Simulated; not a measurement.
# CBr (doublet): PBE, BLYP, r2SCAN, B97M-V, PBE0, B3LYP, wB97M-V, B2PLYP over vertical spin and charge gaps, def2-QZVPP

How well do these functionals follow the top wave-function level for CBr (doublet) over vertical spin and charge gaps?

Method: def2-QZVPP, all electrons in the functionals, frozen cores in the correlation of double hybrids and RPA; program: unnamed code, Gaussian basis.

Plan: PBE, BLYP, r2SCAN, B97M-V, PBE0, B3LYP, wB97M-V, B2PLYP, at charge 0, doublet; charge 0, quartet; charge 1, singlet; charge 1, triplet.

8 further runs of the same task are left out: 8 set aside as unsound or not needed.

## (1) The geometry

The geometry is a PBE0/def2-TZVP stationary point (not a proven minimum). No spin-orbit coupling is included. The filled d shell of Br may be among the frozen orbitals whatever the setting's name suggests; the logs give the count.

2 atoms, charge 0, spin multiplicity 2.

Atoms are counted from 1 here; the program's logs count them from 0.

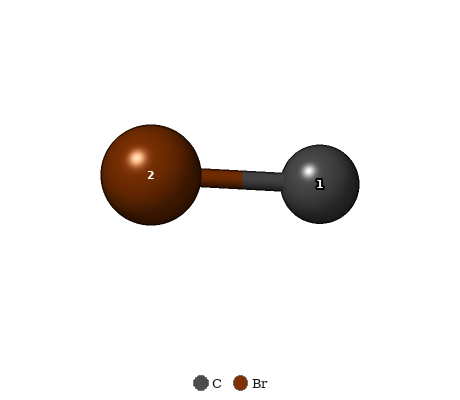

The geometry (carbon dark grey, bromine brown); atoms are numbered from 1 in the order of the file.

No dispersion term is added; B97M-V, wB97M-V hold VV10 nonlocal correlation. B3LYP takes the VWN-RPA correlation.

The geometry shown and the zero of energy belong to the point charge 0, doublet. The yardstick, RCCSD(T), and other wave-function levels (R restricted, U unrestricted, valence and pair active spaces) come from earlier runs.

## (2) PBE, charge 0, doublet

in.yaml

```yaml
crystal:
  periodic: [false, false, false]
  atoms:
    - {symbol: C, position_ang: [0.000000, 0.000000, 0.000000]}
    - {symbol: Br, position_ang: [0.000000, 0.000000, 1.815200]}
basis:
  gaussian: {orbitals: "def2-QZVPP.json"}
magnetization: {spin_polarized: true, initial_magnetization: 1}
hamiltonian: {xc: {name: PBE}}
output: {orbitals: {seedname: orbitals}}
```

The run is started by

```sh
> dft run in.yaml --threads 1 --pin off --events-out ev --progress --plain --max-ram 2393MiB
```

Standard output, shortened:

```text
Functional definition: PBE
  name "PBE"
  cite "Perdew, Burke & Ernzerhof, Phys. Rev. Lett. 77, 3865 (1996) doi:10.1103/PhysRevLett.77.3865"
  parent pbe
[...]
640 factors; their error is unknown
[...]
mean field -71068.67622168 eV, -2611.7256790677 hartree, gradient 3.8e-5 eV, S^2 0.754265; 1 other end points of the search recorded, 0 dependent functions left out
reference -71068.67625029 eV, -2611.7256801193 hartree; 21, 20 occupied and 125, 126 virtual orbitals, 640 factors
Total energy: -71068.67625029 eV, -2611.7256801193 hartree
```

Wall time 3.5 s (1 thread of Arm Neoverse V2, shared host).

From the report: ⟨S²⟩ of the determinant 0.754 (pure doublet: 0.75).

## (3) PBE, charge 0, quartet

Edit in.yaml of step 2 so:

```diff
@@ -7,3 +7,3 @@
   gaussian: {orbitals: "def2-QZVPP.json"}
-magnetization: {spin_polarized: true, initial_magnetization: 1}
+magnetization: {spin_polarized: true, initial_magnetization: 3}
 hamiltonian: {xc: {name: PBE}}
```

Launched as before.

Standard output, shortened:

```text
Functional definition: PBE
  name "PBE"
  cite "Perdew, Burke & Ernzerhof, Phys. Rev. Lett. 77, 3865 (1996) doi:10.1103/PhysRevLett.77.3865"
  parent pbe
[...]
640 factors; their error is unknown
[...]
mean field -71066.48952342 eV, -2611.6453193889 hartree, gradient 2.3e-5 eV, S^2 3.754236; 2 other end points of the search recorded, 0 dependent functions left out
reference -71066.48955373 eV, -2611.6453205027 hartree; 22, 19 occupied and 124, 127 virtual orbitals, 640 factors
Total energy: -71066.48955373 eV, -2611.6453205027 hartree
```

Wall time 4.4 s (1 thread of Arm Neoverse V2, shared host).

From the report: ⟨S²⟩ of the determinant 3.754 (pure quartet: 3.75).

From charge 0, doublet: +2.187 eV.

## (4) PBE, charge 1, singlet

Edit in.yaml of step 3 so:

```diff
@@ -7,3 +7,4 @@
   gaussian: {orbitals: "def2-QZVPP.json"}
-magnetization: {spin_polarized: true, initial_magnetization: 3}
+total_charge: 1
+magnetization: {spin_polarized: true, initial_magnetization: 0}
 hamiltonian: {xc: {name: PBE}}
```

Launched as before.

Standard output, shortened:

```text
Functional definition: PBE
  name "PBE"
  cite "Perdew, Burke & Ernzerhof, Phys. Rev. Lett. 77, 3865 (1996) doi:10.1103/PhysRevLett.77.3865"
  parent pbe
[...]
640 factors; their error is unknown
[...]
mean field -71059.83826278 eV, -2611.4008900690 hartree, gradient 2.4e-5 eV, S^2 0.000000; 0 other end points of the search recorded, 0 dependent functions left out
reference -71059.83829274 eV, -2611.4008911699 hartree; 20, 20 occupied and 126, 126 virtual orbitals, 640 factors
Total energy: -71059.83829274 eV, -2611.4008911699 hartree
```

Run time: 2.2 s. Hardware: 1 thread of Arm Neoverse V2, shared host.

From the report: ⟨S²⟩ of the determinant 0.000 (pure singlet: 0.00).

From charge 0, doublet: +8.838 eV.

## (5) PBE, charge 1, triplet

Edit in.yaml of step 4 so:

```diff
@@ -8,3 +8,3 @@
 total_charge: 1
-magnetization: {spin_polarized: true, initial_magnetization: 0}
+magnetization: {spin_polarized: true, initial_magnetization: 2}
 hamiltonian: {xc: {name: PBE}}
```

The command is unchanged.

Standard output, shortened:

```text
Functional definition: PBE
  name "PBE"
  cite "Perdew, Burke & Ernzerhof, Phys. Rev. Lett. 77, 3865 (1996) doi:10.1103/PhysRevLett.77.3865"
  parent pbe
[...]
640 factors; their error is unknown
[...]
mean field -71057.18968486 eV, -2611.3035566256 hartree, gradient 3.0e-5 eV, S^2 2.034013; 9 other end points of the search recorded, 0 dependent functions left out
reference -71057.18971836 eV, -2611.3035578567 hartree; 21, 19 occupied and 125, 127 virtual orbitals, 640 factors
Total energy: -71057.18971836 eV, -2611.3035578567 hartree
```

It took 12 s on 1 thread of Arm Neoverse V2, shared host.

From the report: ⟨S²⟩ of the determinant 2.034 (pure triplet: 2.00).

From charge 0, doublet: +11.487 eV.

## (6) BLYP, charge 0, doublet

in.yaml

```yaml
crystal:
  periodic: [false, false, false]
  atoms:
    - {symbol: C, position_ang: [0.000000, 0.000000, 0.000000]}
    - {symbol: Br, position_ang: [0.000000, 0.000000, 1.815200]}
basis:
  gaussian: {orbitals: "def2-QZVPP.json"}
magnetization: {spin_polarized: true, initial_magnetization: 1}
hamiltonian: {xc: {name: BLYP}}
```

Launched as before.

Standard output, shortened:

```text
Functional definition: BLYP
  name "BLYP"
  cite "Becke, Phys. Rev. A 38, 3098 (1988) doi:10.1103/PhysRevA.38.3098"
  cite "Lee, Yang & Parr, Phys. Rev. B 37, 785 (1988) doi:10.1103/PhysRevB.37.785"
[...]
640 factors; their error is unknown
[...]
mean field -71081.13920871 eV, -2612.1836853933 hartree, gradient 2.2e-5 eV, S^2 0.753818; 1 other end points of the search recorded, 0 dependent functions left out
reference -71081.13944440 eV, -2612.1836940550 hartree; 21, 20 occupied and 125, 126 virtual orbitals, 640 factors
Total energy: -71081.13944440 eV, -2612.1836940550 hartree
```

Wall time 3.5 s (1 thread of Arm Neoverse V2, shared host).

From the report: ⟨S²⟩ of the determinant 0.754 (pure doublet: 0.75).

## (7) BLYP, charge 0, quartet

Edit in.yaml of step 6 so:

```diff
@@ -7,3 +7,3 @@
   gaussian: {orbitals: "def2-QZVPP.json"}
-magnetization: {spin_polarized: true, initial_magnetization: 1}
+magnetization: {spin_polarized: true, initial_magnetization: 3}
 hamiltonian: {xc: {name: BLYP}}
```

Launched as before.

Standard output, shortened:

```text
Functional definition: BLYP
  name "BLYP"
  cite "Becke, Phys. Rev. A 38, 3098 (1988) doi:10.1103/PhysRevA.38.3098"
  cite "Lee, Yang & Parr, Phys. Rev. B 37, 785 (1988) doi:10.1103/PhysRevB.37.785"
[...]
640 factors; their error is unknown
[...]
mean field -71078.71157808 eV, -2612.0944716132 hartree, gradient 2.2e-5 eV, S^2 3.754208; 3 other end points of the search recorded, 0 dependent functions left out
reference -71078.71181811 eV, -2612.0944804342 hartree; 22, 19 occupied and 124, 127 virtual orbitals, 640 factors
Total energy: -71078.71181811 eV, -2612.0944804342 hartree
```

It took 5.5 s on 1 thread of Arm Neoverse V2, shared host.

From the report: ⟨S²⟩ of the determinant 3.754 (pure quartet: 3.75).

From charge 0, doublet: +2.428 eV.

## (8) BLYP, charge 1, singlet

Edit in.yaml of step 7 so:

```diff
@@ -7,3 +7,4 @@
   gaussian: {orbitals: "def2-QZVPP.json"}
-magnetization: {spin_polarized: true, initial_magnetization: 3}
+total_charge: 1
+magnetization: {spin_polarized: true, initial_magnetization: 0}
 hamiltonian: {xc: {name: BLYP}}
```

The command is unchanged.

Standard output, shortened:

```text
Functional definition: BLYP
  name "BLYP"
  cite "Becke, Phys. Rev. A 38, 3098 (1988) doi:10.1103/PhysRevA.38.3098"
  cite "Lee, Yang & Parr, Phys. Rev. B 37, 785 (1988) doi:10.1103/PhysRevB.37.785"
[...]
640 factors; their error is unknown
[...]
mean field -71072.42307621 eV, -2611.8633734322 hartree, gradient 3.7e-5 eV, S^2 0.000000; 0 other end points of the search recorded, 0 dependent functions left out
reference -71072.42332275 eV, -2611.8633824921 hartree; 20, 20 occupied and 126, 126 virtual orbitals, 640 factors
Total energy: -71072.42332275 eV, -2611.8633824921 hartree
```

Wall time 2.6 s (1 thread of Arm Neoverse V2, shared host).

From the report: ⟨S²⟩ of the determinant 0.000 (pure singlet: 0.00).

From charge 0, doublet: +8.716 eV.

## (9) BLYP, charge 1, triplet

Edit in.yaml of step 8 so:

```diff
@@ -8,3 +8,3 @@
 total_charge: 1
-magnetization: {spin_polarized: true, initial_magnetization: 0}
+magnetization: {spin_polarized: true, initial_magnetization: 2}
 hamiltonian: {xc: {name: BLYP}}
```

The command is unchanged.

Standard output, shortened:

```text
Functional definition: BLYP
  name "BLYP"
  cite "Becke, Phys. Rev. A 38, 3098 (1988) doi:10.1103/PhysRevA.38.3098"
  cite "Lee, Yang & Parr, Phys. Rev. B 37, 785 (1988) doi:10.1103/PhysRevB.37.785"
[...]
640 factors; their error is unknown
[...]
mean field -71069.68782159 eV, -2611.7628546788 hartree, gradient 1.3e-5 eV, S^2 2.019585; 11 other end points of the search recorded, 0 dependent functions left out
reference -71069.68807069 eV, -2611.7628638331 hartree; 21, 19 occupied and 125, 127 virtual orbitals, 640 factors
Total energy: -71069.68807069 eV, -2611.7628638331 hartree
```

Run time: 13 s. Hardware: 1 thread of Arm Neoverse V2, shared host.

From the report: ⟨S²⟩ of the determinant 2.020 (pure triplet: 2.00).

From charge 0, doublet: +11.451 eV.

## (10) r2SCAN, charge 0, doublet

in.yaml

```yaml
crystal:
  periodic: [false, false, false]
  atoms:
    - {symbol: C, position_ang: [0.000000, 0.000000, 0.000000]}
    - {symbol: Br, position_ang: [0.000000, 0.000000, 1.815200]}
basis:
  gaussian: {orbitals: "def2-QZVPP.json"}
magnetization: {spin_polarized: true, initial_magnetization: 1}
hamiltonian: {xc: {name: r2SCAN}}
```

Same command.

Standard output, shortened:

```text
Functional definition: r2SCAN
  name "r2SCAN"
  cite "Furness, Kaplan, Ning, Perdew & Sun, J. Phys. Chem. Lett. 11, 8208 (2020) doi:10.1021/acs.jpclett.0c02405"
  cite "Furness, Kaplan, Ning, Perdew & Sun, J. Phys. Chem. Lett. 11, 9248 (2020) doi:10.1021/acs.jpclett.0c03077"
  parent r2scan
[...]
640 factors; their error is unknown
[...]
mean field -71079.36712650 eV, -2612.1185625735 hartree, gradient 4.5e-5 eV, S^2 0.756762; 2 other end points of the search recorded, 0 dependent functions left out
reference -71079.36713749 eV, -2612.1185629772 hartree; 21, 20 occupied and 125, 126 virtual orbitals, 640 factors
Total energy: -71079.36713749 eV, -2612.1185629772 hartree
```

It took 9.5 s on 1 thread of Arm Neoverse V2, shared host.

From the report: ⟨S²⟩ of the determinant 0.757 (pure doublet: 0.75).

## (11) r2SCAN, charge 0, quartet

Edit in.yaml of step 10 so:

```diff
@@ -7,3 +7,3 @@
   gaussian: {orbitals: "def2-QZVPP.json"}
-magnetization: {spin_polarized: true, initial_magnetization: 1}
+magnetization: {spin_polarized: true, initial_magnetization: 3}
 hamiltonian: {xc: {name: r2SCAN}}
```

Launched as before.

Standard output, shortened:

```text
Functional definition: r2SCAN
  name "r2SCAN"
  cite "Furness, Kaplan, Ning, Perdew & Sun, J. Phys. Chem. Lett. 11, 8208 (2020) doi:10.1021/acs.jpclett.0c02405"
  cite "Furness, Kaplan, Ning, Perdew & Sun, J. Phys. Chem. Lett. 11, 9248 (2020) doi:10.1021/acs.jpclett.0c03077"
  parent r2scan
[...]
640 factors; their error is unknown
[...]
mean field -71077.55986623 eV, -2612.0521469833 hartree, gradient 4.1e-5 eV, S^2 3.758413; 2 other end points of the search recorded, 0 dependent functions left out
reference -71077.55987794 eV, -2612.0521474139 hartree; 22, 19 occupied and 124, 127 virtual orbitals, 640 factors
Total energy: -71077.55987794 eV, -2612.0521474139 hartree
```

It took 10 s on 1 thread of Arm Neoverse V2, shared host; peak memory 0.25 GiB.

From the report: ⟨S²⟩ of the determinant 3.758 (pure quartet: 3.75).

From charge 0, doublet: +1.807 eV.

## (12) r2SCAN, charge 1, singlet

Edit in.yaml of step 11 so:

```diff
@@ -7,3 +7,4 @@
   gaussian: {orbitals: "def2-QZVPP.json"}
-magnetization: {spin_polarized: true, initial_magnetization: 3}
+total_charge: 1
+magnetization: {spin_polarized: true, initial_magnetization: 0}
 hamiltonian: {xc: {name: r2SCAN}}
```

Launched as before.

Standard output, shortened:

```text
Functional definition: r2SCAN
  name "r2SCAN"
  cite "Furness, Kaplan, Ning, Perdew & Sun, J. Phys. Chem. Lett. 11, 8208 (2020) doi:10.1021/acs.jpclett.0c02405"
  cite "Furness, Kaplan, Ning, Perdew & Sun, J. Phys. Chem. Lett. 11, 9248 (2020) doi:10.1021/acs.jpclett.0c03077"
  parent r2scan
[...]
640 factors; their error is unknown
[...]
mean field -71070.25884936 eV, -2611.7838395622 hartree, gradient 1.9e-5 eV, S^2 0.000000; 1 other end points of the search recorded, 0 dependent functions left out
reference -71070.25886024 eV, -2611.7838399621 hartree; 20, 20 occupied and 126, 126 virtual orbitals, 640 factors
Total energy: -71070.25886024 eV, -2611.7838399621 hartree
```

Run time: 5.5 s. Hardware: 1 thread of Arm Neoverse V2, shared host.

From the report: ⟨S²⟩ of the determinant 0.000 (pure singlet: 0.00).

From charge 0, doublet: +9.108 eV.

## (13) r2SCAN, charge 1, triplet

Edit in.yaml of step 12 so:

```diff
@@ -8,3 +8,3 @@
 total_charge: 1
-magnetization: {spin_polarized: true, initial_magnetization: 0}
+magnetization: {spin_polarized: true, initial_magnetization: 2}
 hamiltonian: {xc: {name: r2SCAN}}
```

Same command.

Standard output, shortened:

```text
Functional definition: r2SCAN
  name "r2SCAN"
  cite "Furness, Kaplan, Ning, Perdew & Sun, J. Phys. Chem. Lett. 11, 8208 (2020) doi:10.1021/acs.jpclett.0c02405"
  cite "Furness, Kaplan, Ning, Perdew & Sun, J. Phys. Chem. Lett. 11, 9248 (2020) doi:10.1021/acs.jpclett.0c03077"
  parent r2scan
[...]
640 factors; their error is unknown
[...]
mean field -71067.96080570 eV, -2611.6993880155 hartree, gradient 7.9e-5 eV, S^2 2.056496; 3 other end points of the search recorded, 0 dependent functions left out
reference -71067.96081752 eV, -2611.6993884498 hartree; 21, 19 occupied and 125, 127 virtual orbitals, 640 factors
Total energy: -71067.96081752 eV, -2611.6993884498 hartree
```

Wall time 8 s (1 thread of Arm Neoverse V2, shared host).

From the report: ⟨S²⟩ of the determinant 2.056 (pure triplet: 2.00).

From charge 0, doublet: +11.406 eV.

(Continued in part 2 of 3.)
